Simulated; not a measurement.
# Na_i in La₂O₃: formation energy and charge states

A Na interstitial, placed in a void of the lattice (Na_i) in La₂O₃ (P3̄m1), in a supercell of 90 atoms. The total energies were computed with PBEsol. Formation energies are given with chemical potentials of the pure elements. The solid line is the lowest formation energy, dotted lines continue each charge state, and the slope is the charge.

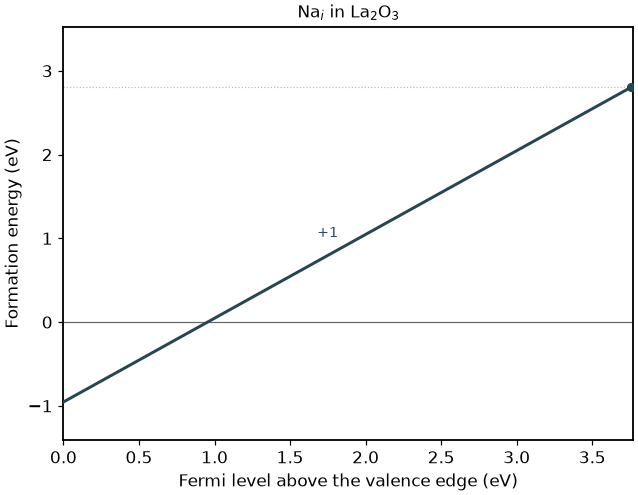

As the Fermi level rises through the gap, the lowest state goes +1 → 0. The transition level is ε(+1/0) = 3.76 eV, counted from the valence edge. ε(+1/0) lies so close to a band edge that a cell of 90 atoms can't tell it from a shallow level. The formation energy is negative below about 0.9 eV; the crystal would take up the defect until the Fermi level leaves that range.

Charge states from +1 to 0 were run. Only this site was run; in some charge states another one may be lower. The corrections for finite cell size reach 0.16 eV. PBEsol gives a gap of 3.77 eV, probably less than the measured one, and it can misplace deep levels by an eV or more. The chemical potential of Na is that of the pure element; where a compound with the host's elements holds it more firmly, the true limit is lower, which raises all these energies alike and leaves the levels alone.

Wall times in the study that this comes from, which may hold more runs than are used here, all on 4 threads of Arm Neoverse V1, shared host:

| run | level | formula | atoms | charge | k-mesh | cutoff | runs | wall time |
| --- | --- | --- | --- | --- | --- | --- | --- | --- |
| relaxation of atoms | PBEsol, spin-polarised | NaLa36O54 | 91 | 0 | 1×1×1 | 420 eV | 1 | 14 min |
| relaxation of atoms | PBEsol | NaLa36O54 | 91 | +1 | 1×1×1 | 420 eV | 1 | 5.1 min |
| relaxation of atoms | PBEsol | La2O3 | 90 | 0 | 1×1×1 | 420 eV | 1 | 61 s |
| SCF and bands | PBEsol | La2O3 | 5 | 0 | 8×8×5 | 420 eV | 2 | 5.1 to 5.6 s each |
| SCF and fields at the nuclei, from a saved state | PBEsol, spin-polarised | NaLa36O54 | 91 | 0 | 2×2×2 | 420 eV | 1 | 16 min |
| SCF, from a saved state | PBEsol | NaLa36O54 | 91 | +1 | 2×2×2 | 420 eV | 1 | 11 min |
| SCF, from a saved state | PBEsol, spin-polarised | NaLa36O54 | 91 | 0 | 2×2×2 | 420 eV | 1 | 19 min |
| SCF | PBEsol | La2O3 | 90 | 0 | 2×2×2 | 420 eV | 1 | 2.6 min |
| place-levels (post-processing) | PBEsol | NaLa36O54 | 91 | 0 | – | – | 1 | 0.33 s |

Each time is that of one step. Some steps read the files of earlier runs, which need not all be listed here.
